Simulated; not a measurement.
# Charge state 0 of V_Rb in Rb2PtC2 (P-3m1), part 2 of 2

How does the lattice of Rb2PtC2 (P-3m1) respond to V_Rb at charge 0, and which states lie at the filling edge? The model is a cell of 40 host atoms with 1 Rb taken out.

Plane-wave PAW DFT, PBEsol; relaxation and single points of a defect supercell.

So far: The structure; Relaxation, PBEsol.

## (2) Relaxation, PBEsol (continued)

Level of this step: plane-wave PAW DFT, PBEsol; relaxation of all atoms of a defect supercell.

Relaxation path:

| step | energy less that of the first step (eV) | largest force component (eV/Å) |
| --- | --- | --- |
| 1 | 0.0000 | 6.0571 |
| 2 | -0.7920 | 1.5379 |
| 3 | -0.9082 | 0.0890 |
| 4 | -0.9178 | 0.0811 |
| 5 | -0.9206 | 0.0500 |
| 6 | -0.9217 | 0.0102 |
| 7 | -0.9217 | 0.0102 |

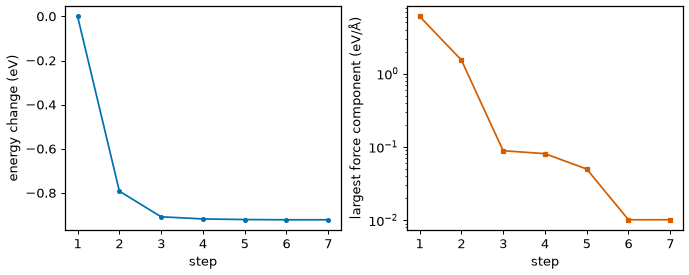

Energy and largest force along the relaxation.

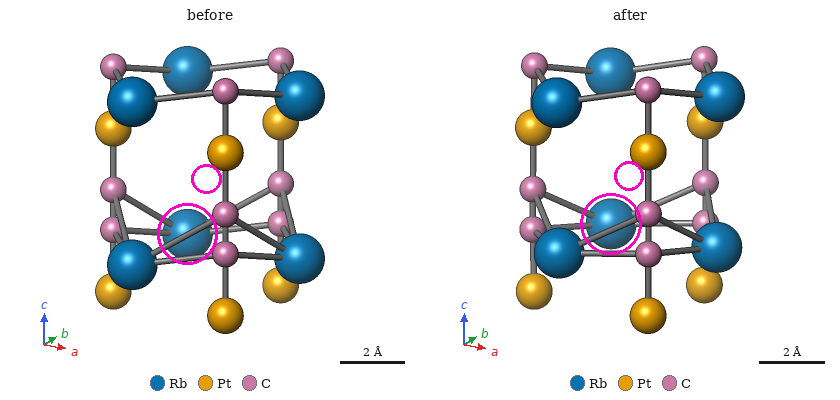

Before and after: the atoms that start within 5 Å of the centre. Rb11, which moves most, is ringed if it is among them. A ring with no atom in it marks the empty centre.

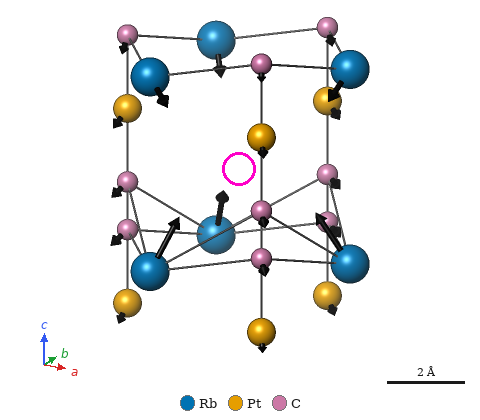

Displacements in the relaxation from the typed sites near the centre, exaggerated, the mean shift taken out; the longest in the cell stands for 0.35 Å. A ring marks the centre wherever it is empty.

The atoms that moved most (Å, from the sites as typed, ahead of the random displacement, the mean shift of all atoms taken out):

| atom | dx | dy | dz | length |
| --- | --- | --- | --- | --- |
| Rb11 | 0.178 | -0.103 | 0.281 | 0.348 |
| Rb1 | 0.000 | 0.204 | 0.268 | 0.337 |
| Rb30 | -0.169 | -0.093 | 0.262 | 0.325 |
| Rb35 | -0.091 | -0.049 | -0.153 | 0.185 |
| Rb6 | -0.003 | 0.104 | -0.152 | 0.184 |
| Rb15 | 0.092 | -0.051 | -0.150 | 0.183 |
| Pt3 | 0.003 | -0.004 | 0.176 | 0.176 |
| C9 | 0.002 | -0.003 | 0.175 | 0.175 |

Final coordinates:

```xyz
39
Lattice="10.6823 0.0000 0.0000 -5.3412 9.2512 0.0000 0.0000 0.0000 10.3936" Properties=species:S:1:pos:R:3 pbc="T T T"
Rb   -0.0007    3.2854    1.6999
Rb    2.6665    1.5395    3.7404
Pt    0.0025   -0.0067    0.1788
C     0.0041   -0.0041    3.4107
C     0.0031   -0.0027    2.1305
Rb   -0.0039    3.1858    6.4768
Rb    2.6125    1.5036    8.9809
Pt    0.0048   -0.0072    5.3670
C     0.0018   -0.0057    8.6099
C     0.0020   -0.0047    7.3297
Rb   -2.4926    7.6042    1.7125
Pt   -2.7000    4.6061   -0.0752
C    -2.7366    4.5840    3.1604
C    -2.7425    4.5815    1.8824
Rb   -2.5794    7.6561    6.4782
Rb   -0.0006    6.1615    8.9973
Pt   -2.7217    4.5942    5.1161
C    -2.6785    4.6182    8.3573
C    -2.6917    4.6113    7.0776
Rb    5.3377    3.0846    1.3922
Rb    8.0180    1.5368    3.7411
Pt    5.3402    0.0322   -0.0758
C     5.3419    0.0748    3.1599
C     5.3405    0.0797    1.8816
Rb    5.3407    3.0852    6.6503
Rb    8.0718    1.5036    8.9846
Pt    5.3431    0.0607    5.1155
C     5.3414    0.0067    8.3568
C     5.3419    0.0242    7.0771
Rb    2.5013    7.6143    1.6935
Rb    5.3371    6.1643    3.7396
Pt    2.6924    4.6090   -0.0592
C     2.7306    4.5900    3.1766
C     2.7359    4.5886    1.8985
Rb    2.5791    7.6585    6.4755
Rb    5.3392    6.2267    8.9813
Pt    2.7166    4.5935    5.1327
C     2.6732    4.6174    8.3732
C     2.6867    4.6095    7.0934
```

The largest force component ends at 0.0102 eV/Å, within the tolerance of 0.02 eV/Å. The energy fell by 0.92 eV, counted from the randomly displaced start.

The atoms nearest to the centre after the run:

| atom | distance (Å) |
| --- | --- |
| C33 | 3.208 |
| C23 | 3.217 |
| C13 | 3.219 |
| Pt17 | 3.421 |
| Pt27 | 3.421 |
| Pt37 | 3.424 |
| Rb11 | 3.536 |
| Rb1 | 3.547 |
| Rb30 | 3.557 |

## (3) Levels and charges at this geometry

This run also reports how far each state near the gap is spread, and the spin density at the nuclei.

Input file q0_M1.point/input.yaml:

```yaml
crystal:
  checkpoint: "../q0_M1.relax.run"
  host: checkpoint
basis:
  ecutwfc: 420
  xc_grid: 2
hamiltonian:
  xc: pbesol
kpoints:
  mp_grid: { grid: [1, 1, 1], shift: [0.25, 0.25, 0.25] }
magnetization:
  spin_polarized: true
  initial_magnetization: 1
  spin_locking: { lock_magnetization: hard }
scf:
  occupations: { method: fixed }
  max_iter: 60
output:
  forces: true
  eigenvalues: true
  charged_corrections:
    epsilon: [3.53, 3.53, 15.04]
    static_epsilon: [6.22, 6.22, 25.74]
    defect_position: [0.333333, 0.666667, 0.35955]
  eigenstates: { localisation: true }
  populations: true
  efg: {}
checkpoint:
  read: "../q0_M1.relax.run"
  write: "../q0_M1.point.run"
  compress: false
  write_wavefunctions: false
  write_every: 100000
```

Run with:

```
> dft run input.yaml --threads 4 --pin off --max-ram 6594MiB --backend cpu --events-out ev --progress --plain --runs-dir out
```

Numbers of over 12 decimals in the logs are rounded to 6 here.

The program printed:

```text
[...]
crystal.checkpoint: the structure is that of <dir>, a `relax` run, at its step 7: its result, under pbesol at a charge of 0 e; 39 atoms read, 0 with a starting moment; crystal.structure_sha256 for this input is
Rb, Pt: output.efg is read without spin–orbit coupling, which moves field gradients at and beside such atoms by some per cent and up to a factor of two; PAW files take it under magnetization.noncollinear and magnetization.spin_orbit
[...]
Crystal: 39 atoms, lattice volume = 1027.138 Å³
Basis set: ecut = 420 eV, 20021 PW (Γ), exchange–correlation on 144×144×144 points (8 copies of the dense FFT grid, shifted against one another)
Bands: 211, of which v1, the nominal top of the filled ones, is band 172 counted from 1 (171 counted from 0)
Symmetry: 1 space group operations
[...]
k-points: 1
[...]
Starting moments: Σ|m| = 1 μB on 39 of 39 sites; this step starts from the density that it was given
[...]
SCF iter   1: F=—  HF=-151270.892867 eV  |F-HF|=—  |Δ(HF+E_count)|=         —  Δρ=3.24e-7 (↑9.39e-8 ↓3.24e-7)  dr2=1.73e-9  dr2_m=2.74e-10  M=1.000 μB ∫|m|=1.064 μB  β_m=0.30  ethr=1.59e-12  ⟨swp⟩=3.0  Hψ=1042  notcnv=0
[...]
SCF iter   5: F=-151270.892867 eV  HF=-151270.892867 eV  |F-HF|=1.46e-9  |Δ(HF+E_count)|=  4.37e-10  Δρ=2.95e-7 (↑3.84e-8 ↓2.95e-7)  dr2=1.70e-9  dr2_m=1.97e-10  M=1.000 μB ∫|m|=1.064 μB  ethr=1.00e-12  ⟨swp⟩=2.0  Hψ=770  notcnv=0
SCF 1 converged in 5 iterations: F = -151270.892867 eV  dr2 = 1.70e-9
[...]
SCF converged after 5 iterations
Magnetization: 1.0000 μB (172.0000 up, 171.0000 down)
Absolute magnetization: 1.0567 μB (∫|ρ↑−ρ↓|, with the PAW one-centre terms)
[...]
Per-site moments (μB) at R_I (Å): [(0.000159833, 1.252957), (-7.874865277534364e-5, 1.276737), (0.037757, 0.805091), [... 36 left out ...]
Free energy (F): -151270.892867 eV
[...]
Internal energy: -151270.892867 eV  (E = F + TS)
E sigma→0 (E₀):  -151270.892867 eV
Fermi energy:    5.371515 (↑ 5.336151, ↓ 5.371515) eV
[...]
--- Forces (eV/Å), atoms counted from 1 ---
  atom   1  Rb    -0.00156117    -0.00212561     0.00155054
  atom   2  Rb    -0.00041185    -0.00048940     0.00068377
  [... 8 atoms left out ...]
  atom  11  Rb    -0.00046623    -0.00101402     0.00098304
  [... 1 atom left out ...]
  atom  13  C      0.00113515     0.00115881     0.00455825
  [... 3 atoms left out ...]
  atom  17  Pt    -0.00265668    -0.00293985    -0.00336625
  [... 5 atoms left out ...]
  atom  23  C     -0.00032388    -0.00236428     0.00425708
  [... 3 atoms left out ...]
  atom  27  Pt     0.00150310     0.00137031    -0.00397051
  [... 2 atoms left out ...]
  atom  30  Rb     0.00086683     0.00085995     0.00192045
  [... 2 atoms left out ...]
  atom  33  C     -0.00147307     0.00067478     0.00487922
  atom  34  C     -0.00065347    -0.00017877     0.00048716
  [... 2 atoms left out ...]
  atom  37  Pt     0.00295843     0.00098844    -0.00450255
  [... 2 atoms left out ...]
  max |Σ_I F_I| component: 6.76e-6 eV/Å
--- PAW observables at the nuclei: V_zz in 10²¹ V/m², potentials from the cell's mean, atoms counted from 1 ---
  atom   1  Rb V_zz =    +5.754207   η = 0.5971   by run symmetry: allowed
            electrostatic potential = -5305.462407 V   contact ρ = 361345.035978 e/Å³   contact ρ_s (e/Å³): all electrons -0.016941, valence -0.016862
  [... 18 lines on atoms farther from the defect left out ...]
  atom  11  Rb V_zz =    +5.631304   η = 0.6214   by run symmetry: allowed
[...]
atom  13  C  V_zz =    -4.429941   η = 0.0958   by run symmetry: allowed
[...]
atom  17  Pt V_zz =   -79.234473   η = 0.0535   by run symmetry: allowed
[...]
atom  23  C  V_zz =    -4.439106   η = 0.1164   by run symmetry: allowed
[...]
atom  27  Pt V_zz =   -79.158043   η = 0.0491   by run symmetry: allowed
[...]
atom  30  Rb V_zz =    +5.777972   η = 0.5306   by run symmetry: allowed
[...]
atom  33  C  V_zz =    -4.440091   η = 0.1282   by run symmetry: allowed
[...]
atom  34  C  V_zz =    -4.298133   η = 0.0923   by run symmetry: allowed
[...]
atom  37  Pt V_zz =   -79.154854   η = 0.0468   by run symmetry: allowed
[...]
--- Band table (eV) ---
[...]
--- Löwdin populations: 39 sites ---
  site symbol       q [e]    m [muB]
     0     Rb      8.2477    -0.0003
     1     Rb      8.2632    -0.0005
  [... 8 atoms left out ...]
    10     Rb      8.2455    -0.0007
  [... 1 atom left out ...]
    12      C      4.5438     0.0304
  [... 3 atoms left out ...]
    16     Pt     18.0664     0.0757
  [... 5 atoms left out ...]
    22      C      4.5416     0.0317
  [... 3 atoms left out ...]
    26     Pt     18.0661     0.0777
  [... 2 atoms left out ...]
    29     Rb      8.2486    -0.0006
  [... 2 atoms left out ...]
    32      C      4.5420     0.0305
    33      C      4.5725     0.0344
  [... 2 atoms left out ...]
    36     Pt     18.0631     0.0803
  [... 2 atoms left out ...]
  spilling = 0.004417 (of n_electrons = 343.000000)
```

The job ended after 26 s (4 threads of Arm Neoverse V2, shared host; peak memory 2.3 GiB; 99 s of CPU time).

Reading the cycles: dr2 is the Hartree energy of the density residual (eV), the measure of convergence; HF is the Harris–Foulkes estimate of the energy, which meets the free energy F at convergence.

States next to the filling edge at the first k-point, on the run's own zero (eigenstates.tsv). The participation number counts the atoms that a state is spread over, of 39; bands count from 0.

| spin | band | energy (eV) | occupation | participation | largest share on | share |
| --- | --- | --- | --- | --- | --- | --- |
| down | 165 | 5.283 | 1.00 | 16.8 | Pt37 | 0.11 |
| down | 166 | 5.311 | 1.00 | 17.1 | Pt37 | 0.12 |
| down | 167 | 5.324 | 1.00 | 16.4 | Pt3 | 0.13 |
| down | 168 | 5.333 | 1.00 | 14.9 | Pt17 | 0.13 |
| down | 169 | 5.357 | 1.00 | 15.8 | Pt3 | 0.13 |
| down | 170 | 5.372 | 1.00 | 17.7 | Pt17 | 0.10 |
| down | 171 | 5.375 | 0.00 | 22.0 | Pt37 | 0.07 |
| down | 172 | 7.570 | 0.00 | 26.1 | Pt3 | 0.07 |
| down | 173 | 7.610 | 0.00 | 25.2 | Pt12 | 0.08 |
| down | 174 | 7.650 | 0.00 | 26.2 | Pt32 | 0.08 |
| down | 175 | 7.802 | 0.00 | 32.4 | Pt8 | 0.06 |
| up | 166 | 5.246 | 1.00 | 18.3 | Pt27 | 0.12 |
| up | 167 | 5.256 | 1.00 | 14.6 | Pt12 | 0.14 |
| up | 168 | 5.280 | 1.00 | 18.3 | Pt37 | 0.09 |
| up | 169 | 5.291 | 1.00 | 15.2 | Pt3 | 0.14 |
| up | 170 | 5.316 | 1.00 | 15.0 | Pt17 | 0.13 |
| up | 171 | 5.336 | 1.00 | 13.2 | Pt3 | 0.16 |
| up | 172 | 7.559 | 0.00 | 26.7 | Pt3 | 0.07 |
| up | 173 | 7.597 | 0.00 | 25.4 | Pt12 | 0.08 |
| up | 174 | 7.624 | 0.00 | 26.5 | Pt32 | 0.07 |
| up | 175 | 7.788 | 0.00 | 34.2 | Pt32 | 0.05 |
| up | 176 | 7.918 | 0.00 | 33.2 | Pt22 | 0.06 |

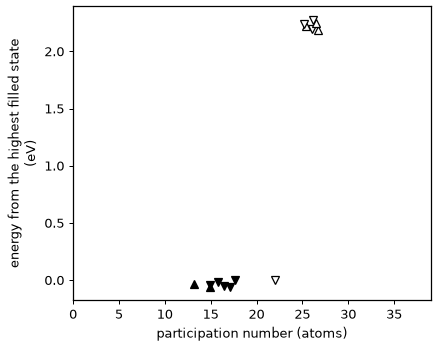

States next to the filling edge at the first k-point: energy against spread. Filled marks are occupied, open marks empty; triangles up and down are the spins.

Under PBEsol at one point at (¼, ¼, ¼), the highest filled state is spin down, spread over 18 of 39 atoms, and the lowest empty one, 0.00 eV above it, is spin down, spread over 22 of 39 atoms.

Löwdin populations of the atoms near the centre, and their excess over far atoms of the same element, which can also hold differences between inequivalent host sites (the log counts sites from 0):

| atom | distance from the centre (Å) | electrons | excess |
| --- | --- | --- | --- |
| C33 | 3.21 | 4.542 | -0.025 |
| C23 | 3.22 | 4.542 | -0.025 |
| C13 | 3.22 | 4.544 | -0.023 |
| Pt17 | 3.42 | 18.066 | -0.012 |
| Pt27 | 3.42 | 18.066 | -0.012 |
| Pt37 | 3.42 | 18.063 | -0.015 |
| Rb11 | 3.54 | 8.245 | -0.018 |
| Rb1 | 3.55 | 8.248 | -0.015 |

The largest moments in the atoms' spheres: Pt37 0.05, Pt27 0.05, Pt17 0.05, Pt32 0.05, Pt22 0.05, Pt12 0.05 μB.

Isotropic hyperfine couplings from the contact spin densities (Fermi contact term with core polarisation, no dipolar part), the largest:

| atom | isotope | distance from the centre (Å) | contact spin density (e/Å³) | A (MHz) |
| --- | --- | --- | --- | --- |
| Pt37 | 195Pt | 3.42 | -0.475 | -68.6 |
| Pt22 | 195Pt | 4.95 | -0.466 | -67.3 |
| Pt17 | 195Pt | 3.42 | -0.460 | -66.5 |
| Pt32 | 195Pt | 4.93 | -0.455 | -65.8 |
| Pt27 | 195Pt | 3.42 | -0.445 | -64.3 |
| Pt12 | 195Pt | 4.95 | -0.437 | -63.2 |
| Pt8 | 195Pt | 6.36 | -0.260 | -37.6 |
| Pt3 | 195Pt | 7.13 | -0.249 | -36.1 |
| Rb20 | 85Rb | 6.61 | -0.0701 | -4.5 |
| Rb25 | 85Rb | 6.81 | -0.0617 | -4.0 |

## (4) Outcome

| Property | Result |
| --- | --- |
| charge | 0 |
| total moment | 1.00 μB, locked in the input |
| energy gained in the first finished relaxation of this state as set up | 0.92 eV, from the randomly displaced start |
| largest displacement from the ideal sites | 0.35 Å |
| atoms nearest to the centre | C 3.21, C 3.22, C 3.22, Pt 3.42, Pt 3.42, Pt 3.42 Å |
| highest filled state at the first k-point | spin down, spread over 18 of 39 atoms |
| lowest empty state at the first k-point | 0.00 eV above it, spin down, spread over 22 of 39 atoms |

**Reading.** At charge 0 the cell relaxes by 0.92 eV from its start (a figure that depends in part on that start) in its first finished relaxation; after the last one (PBEsol) atoms stand up to 0.35 Å from the ideal sites; at the first k-point the highest filled state is spread over 18 of 39 atoms and the lowest empty one lies 0.00 eV above it. The energy fell by 0.922 eV from the randomly displaced start; against the sites as typed, Rb11 ends farthest off, by 0.35 Å, once the mean shift is taken out. Under PBEsol the spin or a carrier reads as spread out; as far as it is, those hyperfine couplings shrink as the cell grows and aren't those of a centre alone. What this leaves open: one k-point off the zone centre stands for the whole zone; PBEsol makes the gap too small and tends to spread out bound carriers; spin–orbit coupling, which can matter with heavy atoms, is left out.

[Logs are printed without paths, hosts, clocks, repeated set-up lines and the standing remarks that a program may print on its own settings, such as how far it seeks lower states.]

[Hosts, paths, dates, database ids (printed as entryN), source tags and the programs' standing remarks are cut or masked in the printed files.]

[A defect's name tells the site on which it was built; relaxed atoms can leave that site.]

[For some hosts the program warned that the k-mesh of the response run may be too coarse for force constants and the static dielectric constant; such warnings are not shown here.]
